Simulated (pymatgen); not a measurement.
# Solving a cubic structure from its powder pattern

A compound of silver and bromine in the ratio 1 : 1, with a density of 6.59 g/cm³, gives this powder pattern with Mo Kα₁ radiation (0.7093 Å). What is its structure?

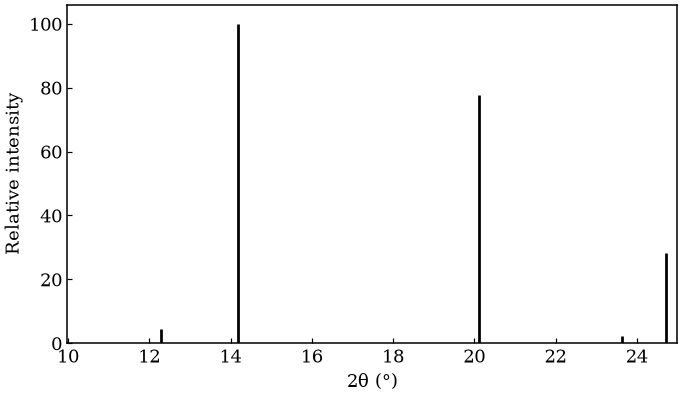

## Solution

1. With Mo Kα₁ radiation (0.7093 Å) the first five lines stand at 2θ = 12.29°, 14.20°, 20.13°, 23.65° and 24.72°. Their sin² θ stand to each other as 3, 4, 8, 11 and 12, sums of three squares. Only lines with all indices odd or all even occur, so the lattice is face-centred cubic, with a = 5.739 Å.
2. A formula unit weighs 187.8 g/mol. With the density of 6.59 g/cm³ the cell holds ρa³N_A/M = 4.00 of them, so four.
3. Four silver atoms on a face-centred lattice leave two likely places for the four bromine atoms: halfway along the edges (rock salt) or at a quarter of the cell's diagonals (zinc blende). In rock salt the two kinds scatter in phase for (200) and in opposite phase for (111); in zinc blende it is (200) that they weaken. Counting electrons, (200) should have about 26 times the intensity of (111) in rock salt and 0.02 times in zinc blende. The pattern shows 21.7, so it is rock salt.

AgBr has the rock salt structure, space group Fm3̄m, a = 5.740 Å. Each atom has six neighbours of the other kind at a/2 = 2.87 Å. (The pattern is a simulation.)

Run time: 1.7 s on 1 thread of Intel Xeon 6975P-C (Granite Rapids), shared host (pymatgen, X-ray powder pattern, AgBr).
